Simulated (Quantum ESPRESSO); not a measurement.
# CaIrO3: which magnetic order is lowest, part 2 of 3

Wanted: the moments of CaIrO3 and the energy of each order that was tried.

Quantum ESPRESSO 7.5; PBE with U = 2 eV on Ir d (ortho-atomic projectors); plane waves with GBRV 1.5 PBE potentials, no spin-orbit coupling.

So far, integrated |m| (μB): step 2 (run 1 (ferro ++)) 2.16.

## (3) Run 2, typed as antiferro +−

File pw.in:

```
&CONTROL
  calculation = 'scf'
  prefix = 'pwscf'
  outdir = './tmp'
  pseudo_dir = './pseudo'
  disk_io = 'nowf'
/
&SYSTEM
  ibrav = 0
  celldm(1) = 8
  nat = 10
  ntyp = 4
  ecutwfc = 40
  ecutrho = 280
  nbnd = 57
  occupations = 'smearing'
  smearing = 'fd'
  degauss = 0.00146997
  nspin = 2
  starting_magnetization(1) = 0
  starting_magnetization(2) = 0.0667
  starting_magnetization(3) = -0.0667
  starting_magnetization(4) = 0
/
&ELECTRONS
  conv_thr = 2d-08
  electron_maxstep = 150
  mixing_beta = 0.3
/
ATOMIC_SPECIES
Ca     40.0780 ca_pbe_v1.uspp.F.UPF
Ir1   192.2170 ir_pbe_v1.2.uspp.F.UPF
Ir2   192.2170 ir_pbe_v1.2.uspp.F.UPF
O      15.9990 o_pbe_v1.2.uspp.F.UPF
CELL_PARAMETERS alat
   0.3716382639842   -1.1656066952457    0.0000000000000
   0.3716382639842    1.1656066952457    0.0000000000000
   0.0000000000000    0.0000000000000    1.7248238986756
ATOMIC_POSITIONS crystal
Ca      0.2498000000    0.7502000000    0.2500000000
Ca      0.7502000000    0.2498000000    0.7500000000
Ir1     0.0000000000    0.0000000000    0.0000000000
Ir2     0.0000000000    0.0000000000    0.5000000000
O       0.9244000000    0.0756000000    0.2500000000
O       0.0756000000    0.9244000000    0.7500000000
O       0.6276000000    0.3724000000    0.4495000000
O       0.3724000000    0.6276000000    0.9495000000
O       0.3724000000    0.6276000000    0.5505000000
O       0.6276000000    0.3724000000    0.0505000000
K_POINTS automatic
8 8 4 0 0 0
HUBBARD {ortho-atomic}
U Ir1-5d 2.0000
U Ir2-5d 2.0000
```

Launch:

```
OMP_NUM_THREADS=1 mpirun -n 8 pw.x -nk 8 -in pw.in > pw.out
```

Output:

```text
[banner, memory and clock lines left out]
Program PWSCF v.7.5 starts

     Message from routine setup:
     using ibrav=0 with symmetry is DISCOURAGED, use correct ibrav instead

     bravais-lattice index     =            0
     lattice parameter (alat)  =       8.0000  a.u.
     unit-cell volume          =     765.0982 (a.u.)^3
     number of atoms/cell      =           10
     number of atomic types    =            4
     number of electrons       =        86.00
     number of Kohn-Sham states=           57
     kinetic-energy cutoff     =      40.0000  Ry
     charge density cutoff     =     280.0000  Ry
     scf convergence threshold =      2.0E-08
     mixing beta               =       0.3000
     number of iterations used =            8  plain     mixing
     Exchange-correlation= SLA  PW   PBE  PBE
                           (   1   4   3   4   0   0   0)
     Hubbard projectors: ortho-atomic
     Hubbard parameters of DFT+U (Dudarev formulation) in eV:
     U(Ir1-5d) =  2.0000
     U(Ir2-5d) =  2.0000

     Internal variables: lda_plus_u =T, lda_plus_u_kind = 0

     Internal variables: orbital_resolved =F, hub_pot_fix =F, apply_U = F

     celldm(1)=   8.000000  celldm(2)=   0.000000  celldm(3)=   0.000000
     celldm(4)=   0.000000  celldm(5)=   0.000000  celldm(6)=   0.000000

     crystal axes: (cart. coord. in units of alat)
               a(1) = (   0.371638  -1.165607   0.000000 )
               a(2) = (   0.371638   1.165607   0.000000 )
               a(3) = (   0.000000   0.000000   1.724824 )

     reciprocal axes: (cart. coord. in units 2 pi/alat)
               b(1) = (  1.345394 -0.428961  0.000000 )
               b(2) = (  1.345394  0.428961 -0.000000 )
               b(3) = ( -0.000000  0.000000  0.579769 )

     PseudoPot. # 1 for Ca read from file:
     ca_pbe_v1.uspp.F.UPF
     Pseudo is Ultrasoft + core correction, Zval = 10.0

     PseudoPot. # 2 for Ir read from file:
     ir_pbe_v1.2.uspp.F.UPF
     Pseudo is Ultrasoft + core correction, Zval = 15.0

     PseudoPot. # 3 for Ir read from file:
     ir_pbe_v1.2.uspp.F.UPF
     Pseudo is Ultrasoft + core correction, Zval = 15.0

     PseudoPot. # 4 for O  read from file:
     o_pbe_v1.2.uspp.F.UPF
     Pseudo is Ultrasoft + core correction, Zval =  6.0

     atomic species   valence    mass     pseudopotential
     Ca               10.00    40.07800     Ca( 1.00)
     Ir1              15.00   192.21700     Ir( 1.00)
     Ir2              15.00   192.21700     Ir( 1.00)
     O                 6.00    15.99900     O ( 1.00)

     Starting magnetic structure
     atomic species   magnetization
     Ca              0.000
     Ir1             0.067
     Ir2            -0.067
     O               0.000

      4 Sym. Ops., with inversion, found

   Cartesian axes

     site n.     atom                  positions (alat units)
         1        Ca     tau(   1) = (   0.3716383   0.5832696   0.4312060  )
         2        Ca     tau(   2) = (   0.3716383  -0.5832696   1.2936179  )
         3        Ir1    tau(   3) = (   0.0000000   0.0000000   0.0000000  )
         4        Ir2    tau(   4) = (   0.0000000   0.0000000   0.8624119  )
         5        O      tau(   5) = (   0.3716383  -0.9893670   0.4312060  )
         6        O      tau(   6) = (   0.3716383   0.9893670   1.2936179  )
         7        O      tau(   7) = (   0.3716383  -0.2974628   0.7753083  )
         8        O      tau(   8) = (   0.3716383   0.2974628   1.6377203  )
         9        O      tau(   9) = (   0.3716383   0.2974628   0.9495156  )
        10        O      tau(  10) = (   0.3716383  -0.2974628   0.0871036  )

     number of k points=    78  Fermi-Dirac smearing, width (Ry)=  0.0015
                       cart. coord. in units 2pi/alat
        k(    1) = (   0.0000000   0.0000000   0.0000000), wk =   0.0039062
        k(    2) = (   0.0000000   0.0000000   0.1449423), wk =   0.0078125
        k(    3) = (   0.0000000   0.0000000  -0.2898847), wk =   0.0039062
        k(    4) = (   0.1681743   0.0536201   0.0000000), wk =   0.0156250
        k(    5) = (   0.1681743   0.0536201   0.1449423), wk =   0.0156250
        [... 73 further k-points ...]

     Dense  grid:    60459 G-vectors     FFT dimensions: (  54,  54,  75)

     Smooth grid:    26085 G-vectors     FFT dimensions: (  40,  40,  60)

     Check: negative core charge=   -0.000002
     Generating pointlists ...
     new r_m :   0.2274 (alat units)  1.8189 (a.u.) for type    1
     new r_m :   0.1922 (alat units)  1.5372 (a.u.) for type    2
     new r_m :   0.1922 (alat units)  1.5372 (a.u.) for type    3
     new r_m :   0.1922 (alat units)  1.5372 (a.u.) for type    4

     Initial potential from superposition of free atoms

     starting charge      84.9890, renormalised to      86.0000

     negative rho (up, down):  3.684E-01 3.683E-01

     STARTING HUBBARD OCCUPATIONS:

     =================== HUBBARD OCCUPATIONS ===================
     ------------------------ ATOM    3 ------------------------
     Tr[ns(  3)] (up, down, total) =   5.00000  3.50000  8.50000
     Atomic magnetic moment for atom   3 =   1.50000
     [... lines left out ...]
     ------------------------ ATOM    4 ------------------------
     Tr[ns(  4)] (up, down, total) =   3.50000  5.00000  8.50000
     Atomic magnetic moment for atom   4 =  -1.50000
     [... lines left out ...]
     Number of occupied Hubbard levels =   17.0000

     Atomic wfc used for Hubbard projectors are orthogonalized

     Starting wfcs are   68 randomized atomic wfcs

     Self-consistent Calculation

     iteration #  1     ecut=    40.00 Ry     beta= 0.30
     Davidson diagonalization with overlap
     ethr =  1.00E-02,  avg # of iterations =  2.0

     =================== HUBBARD OCCUPATIONS ===================
     ------------------------ ATOM    3 ------------------------
     Tr[ns(  3)] (up, down, total) =   3.33036  2.45185  5.78221
     Atomic magnetic moment for atom   3 =   0.87850
     [... lines left out ...]
     ------------------------ ATOM    4 ------------------------
     Tr[ns(  4)] (up, down, total) =   2.45176  3.33037  5.78213
     Atomic magnetic moment for atom   4 =  -0.87862
     [... lines left out ...]
     Number of occupied Hubbard levels =   11.5643

     negative rho (up, down):  3.367E-01 3.366E-01

     total energy              =    -706.10576467 Ry
     estimated scf accuracy    <       5.98548162 Ry

     total magnetization       =    -0.00 Bohr mag/cell
     absolute magnetization    =     1.99 Bohr mag/cell

     iteration #  2     ecut=    40.00 Ry     beta= 0.30
     Davidson diagonalization with overlap
     ethr =  6.96E-03,  avg # of iterations =  2.0

     negative rho (up, down):  3.330E-01 3.328E-01

     total energy              =    -707.30299787 Ry
     estimated scf accuracy    <       0.26937247 Ry

     total magnetization       =     0.00 Bohr mag/cell
     absolute magnetization    =     1.62 Bohr mag/cell

     [... further iterations left out ...]

     iteration # 12     ecut=    40.00 Ry     beta= 0.30
     Davidson diagonalization with overlap
     ethr =  5.46E-10,  avg # of iterations =  2.1

     negative rho (up, down):  3.202E-01 3.198E-01

     total energy              =    -707.34093326 Ry
     estimated scf accuracy    <       0.00000009 Ry

     total magnetization       =     0.00 Bohr mag/cell
     absolute magnetization    =     1.59 Bohr mag/cell

     iteration # 13     ecut=    40.00 Ry     beta= 0.30
     Davidson diagonalization with overlap
     ethr =  1.04E-10,  avg # of iterations =  2.5

     negative rho (up, down):  3.202E-01 3.198E-01

     Magnetic moment per site  (integrated on atomic sphere of radius R)
     atom   1 (R=0.227)  charge=  7.6065  magn= -0.0000
     atom   2 (R=0.227)  charge=  7.6065  magn= -0.0000
     atom   3 (R=0.192)  charge=  9.6299  magn=  0.3805
     atom   4 (R=0.192)  charge=  9.6284  magn= -0.3805
     atom   5 (R=0.192)  charge=  5.4684  magn= -0.0000
     atom   6 (R=0.192)  charge=  5.4684  magn= -0.0000
     atom   7 (R=0.192)  charge=  5.4178  magn= -0.0639
     atom   8 (R=0.192)  charge=  5.4179  magn=  0.0639
     atom   9 (R=0.192)  charge=  5.4178  magn= -0.0639
     atom  10 (R=0.192)  charge=  5.4179  magn=  0.0639

     End of self-consistent calculation

     =================== HUBBARD OCCUPATIONS ===================
     ------------------------ ATOM    3 ------------------------
     Tr[ns(  3)] (up, down, total) =   3.83968  3.32618  7.16585
     Atomic magnetic moment for atom   3 =   0.51350
     [... lines left out ...]
     ------------------------ ATOM    4 ------------------------
     Tr[ns(  4)] (up, down, total) =   3.32617  3.83968  7.16585
     Atomic magnetic moment for atom   4 =  -0.51350
     [... lines left out ...]
     Number of occupied Hubbard levels =   14.3317

     Number of k-points >= 100: set verbosity='high' to print the bands.

     the Fermi energy is    12.4260 ev

!    total energy              =    -707.34093339 Ry
     estimated scf accuracy    <       0.00000002 Ry
     smearing contrib. (-TS)   =      -0.00015847 Ry
     internal energy E=F+TS    =    -707.34077492 Ry

     The total energy is F=E-TS. E is the sum of the following terms:
     one-electron contribution =    -148.66199107 Ry
     hartree contribution      =     129.63155503 Ry
     xc contribution           =    -168.66867835 Ry
     ewald contribution        =    -519.85096461 Ry
     Hubbard energy            =       0.20930408 Ry

     total magnetization       =    -0.00 Bohr mag/cell
     absolute magnetization    =     1.59 Bohr mag/cell

     convergence has been achieved in  13 iterations
```

It took 3.6 min on 8 MPI ranks of Arm Neoverse N1, shared host; peak memory 1.7 GiB.

Spin moment in the atom's sphere by atom:

| atom | spin moment in the atom's sphere (μB) |
| --- | --- |
| Ca1 | 0.000 |
| Ca2 | 0.000 |
| Ir3 | 0.381 |
| Ir4 | -0.381 |
| O5 | 0.000 |
| O6 | 0.000 |
| O7 | -0.064 |
| O8 | 0.064 |
| O9 | -0.064 |
| O10 | 0.064 |

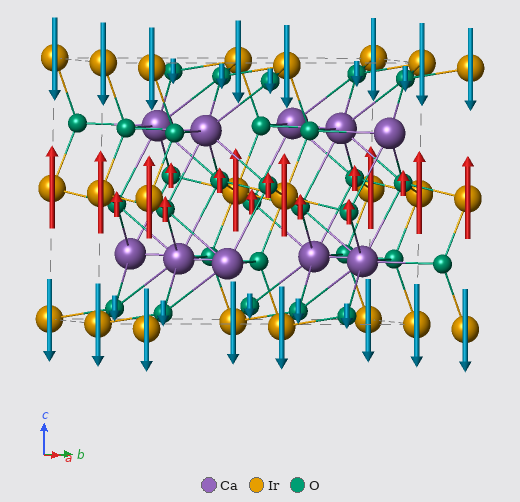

Spin moment in the atom's sphere as arrows, the longest 0.381 μB. Up and down stand for the sign. Arrows give size and sign along the axis of quantisation, drawn up and down the page. Each arrow also spans its atom, so small moments look longer than they are. The two directions have two colours. 2×1×1 conventional cells are drawn. Some periodic images of atoms are drawn too.

This step gave:

* smearing term TS: 0.002156 eV
* net moment: 0 μB
* integrated |m|: 1.586 μB
* final state: antiferromagnetic

## (4) Run 3 (antiferro q=(1/2,1/2,0) +−−+)

The cell is doubled to 20 atoms to hold this order. The wavevector q is in fractions of the reciprocal vectors of the crystal's primitive cell, as the cells of these inputs are built from it; moments change sign between cells as cos(2π q·R).

File pw.in:

```
&CONTROL
  calculation = 'scf'
  prefix = 'pwscf'
  outdir = './tmp'
  pseudo_dir = './pseudo'
  disk_io = 'nowf'
/
&SYSTEM
  ibrav = 0
  celldm(1) = 8
  nat = 20
  ntyp = 4
  ecutwfc = 40
  ecutrho = 280
  nbnd = 109
  occupations = 'smearing'
  smearing = 'fd'
  degauss = 0.00146997
  nspin = 2
  starting_magnetization(1) = 0
  starting_magnetization(2) = 0.0667
  starting_magnetization(3) = -0.0667
  starting_magnetization(4) = 0
/
&ELECTRONS
  conv_thr = 4d-08
  electron_maxstep = 150
  mixing_beta = 0.3
/
ATOMIC_SPECIES
Ca     40.0780 ca_pbe_v1.uspp.F.UPF
Ir1   192.2170 ir_pbe_v1.2.uspp.F.UPF
Ir2   192.2170 ir_pbe_v1.2.uspp.F.UPF
O      15.9990 o_pbe_v1.2.uspp.F.UPF
CELL_PARAMETERS alat
   0.7432765279684   -2.3312133904915    0.0000000000000
   0.7432765279684    0.0000000000000    0.0000000000000
   0.0000000000000    0.0000000000000    1.7248238986756
ATOMIC_POSITIONS crystal
Ca      0.7498000000    0.7502000000    0.2500000000
Ca      0.2498000000    0.7502000000    0.2500000000
Ca      0.2502000000    0.2498000000    0.7500000000
Ca      0.7502000000    0.2498000000    0.7500000000
Ir1     0.0000000000    0.0000000000    0.0000000000
Ir2     0.5000000000    0.0000000000    0.0000000000
Ir2     0.0000000000    0.0000000000    0.5000000000
Ir1     0.5000000000    0.0000000000    0.5000000000
O       0.4244000000    0.0756000000    0.2500000000
O       0.9244000000    0.0756000000    0.2500000000
O       0.5756000000    0.9244000000    0.7500000000
O       0.0756000000    0.9244000000    0.7500000000
O       0.1276000000    0.3724000000    0.4495000000
O       0.6276000000    0.3724000000    0.4495000000
O       0.8724000000    0.6276000000    0.9495000000
O       0.3724000000    0.6276000000    0.9495000000
O       0.8724000000    0.6276000000    0.5505000000
O       0.3724000000    0.6276000000    0.5505000000
O       0.1276000000    0.3724000000    0.0505000000
O       0.6276000000    0.3724000000    0.0505000000
K_POINTS automatic
4 8 4 0 0 0
HUBBARD {ortho-atomic}
U Ir1-5d 2.0000
U Ir2-5d 2.0000
```

Output:

```text
     [... lines left out ...]
Program PWSCF v.7.5 starts
     [... lines left out ...]
     number of atoms/cell      =           20
     [... lines left out ...]
     number of electrons       =       172.00
     number of Kohn-Sham states=          109
     kinetic-energy cutoff     =      40.0000  Ry
     charge density cutoff     =     280.0000  Ry
     scf convergence threshold =      4.0E-08
     [... lines left out ...]
      8 Sym. Ops., with inversion, found ( 4 have fractional translation)
     [... lines left out ...]
     number of k points=    39  Fermi-Dirac smearing, width (Ry)=  0.0015
     [... lines left out ...]
     iteration # 14     ecut=    40.00 Ry     beta= 0.30
     [... lines left out ...]
     Magnetic moment per site  (integrated on atomic sphere of radius R)
     atom   1 (R=0.227)  charge=  7.6067  magn= -0.0000
     atom   2 (R=0.227)  charge=  7.6067  magn= -0.0000
     atom   3 (R=0.227)  charge=  7.6067  magn= -0.0000
     atom   4 (R=0.227)  charge=  7.6067  magn= -0.0000
     atom   5 (R=0.192)  charge=  9.6272  magn=  0.3795
     atom   6 (R=0.192)  charge=  9.6272  magn= -0.3796
     atom   7 (R=0.192)  charge=  9.6272  magn= -0.3796
     atom   8 (R=0.192)  charge=  9.6272  magn=  0.3795
     atom   9 (R=0.192)  charge=  5.4685  magn=  0.0000
     atom  10 (R=0.192)  charge=  5.4685  magn=  0.0000
     atom  11 (R=0.192)  charge=  5.4685  magn=  0.0000
     atom  12 (R=0.192)  charge=  5.4685  magn=  0.0000
     atom  13 (R=0.192)  charge=  5.4177  magn= -0.0631
     atom  14 (R=0.192)  charge=  5.4177  magn=  0.0631
     atom  15 (R=0.192)  charge=  5.4177  magn=  0.0631
     atom  16 (R=0.192)  charge=  5.4177  magn= -0.0631
     atom  17 (R=0.192)  charge=  5.4177  magn= -0.0631
     atom  18 (R=0.192)  charge=  5.4177  magn=  0.0631
     atom  19 (R=0.192)  charge=  5.4177  magn=  0.0631
     atom  20 (R=0.192)  charge=  5.4177  magn= -0.0631
     [... lines left out ...]
     Tr[ns(  5)] (up, down, total) =   3.83908  3.32668  7.16576
     [... lines left out ...]
     Tr[ns(  6)] (up, down, total) =   3.32668  3.83908  7.16575
     [... lines left out ...]
     Tr[ns(  7)] (up, down, total) =   3.32668  3.83908  7.16575
     [... lines left out ...]
     Tr[ns(  8)] (up, down, total) =   3.83908  3.32668  7.16576
     [... lines left out ...]
     the Fermi energy is    12.4241 ev
!    total energy              =   -1414.68170352 Ry
     estimated scf accuracy    <       0.00000002 Ry
     smearing contrib. (-TS)   =      -0.00028867 Ry
     [... lines left out ...]
     total magnetization       =    -0.00 Bohr mag/cell
     absolute magnetization    =     3.16 Bohr mag/cell
     convergence has been achieved in  14 iterations
```

Elapsed: 8.6 min, on 8 MPI ranks; peak memory 2.9 GiB; 68 min of CPU time.

Spin moment in the atom's sphere by atom:

| atom | spin moment in the atom's sphere (μB) |
| --- | --- |
| Ca1 | 0.000 |
| Ca2 | 0.000 |
| Ca3 | 0.000 |
| Ca4 | 0.000 |
| Ir5 | 0.380 |
| Ir6 | -0.380 |
| Ir7 | -0.380 |
| Ir8 | 0.380 |
| O9 | 0.000 |
| O10 | 0.000 |
| O11 | 0.000 |
| O12 | 0.000 |
| O13 | -0.063 |
| O14 | 0.063 |
| O15 | 0.063 |
| O16 | -0.063 |
| O17 | -0.063 |
| O18 | 0.063 |
| O19 | 0.063 |
| O20 | -0.063 |

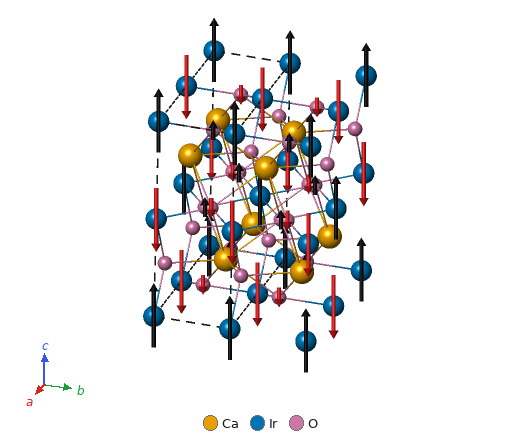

Spin moment in the atom's sphere as arrows, the longest 0.380 μB. Up and down stand for the sign. Arrows give size and sign along the axis of quantisation, drawn up and down the page. Each arrow also spans its atom, so small moments look longer than they are. The two directions have two colours. Bonds to atoms that aren't drawn are left out. 1×2×1 cells are drawn. Some periodic images of atoms are drawn too.

This step gave:

| Property | Result |
| --- | --- |
| smearing term TS | 0.003928 eV |
| net moment | 0 μB |
| integrated \|m\| | 3.165 μB |
| final state | antiferromagnetic |

(Part 2 of 3 ends here.)

[Logs and program files are shortened in this print: banners, set-up blocks, solver, clock and traceback lines can be left out without a mark of their own.]

[Logs are printed without paths, hosts, clocks, repeated set-up lines and the standing remarks that a program may print on its own settings, such as how far it seeks lower states.]

[Hosts, paths, dates, database ids (printed as entryN), source tags and the programs' standing remarks are cut or masked in the printed files.]

[Where a cell is said to come from a database of computed structures, the database is the Materials Project.]
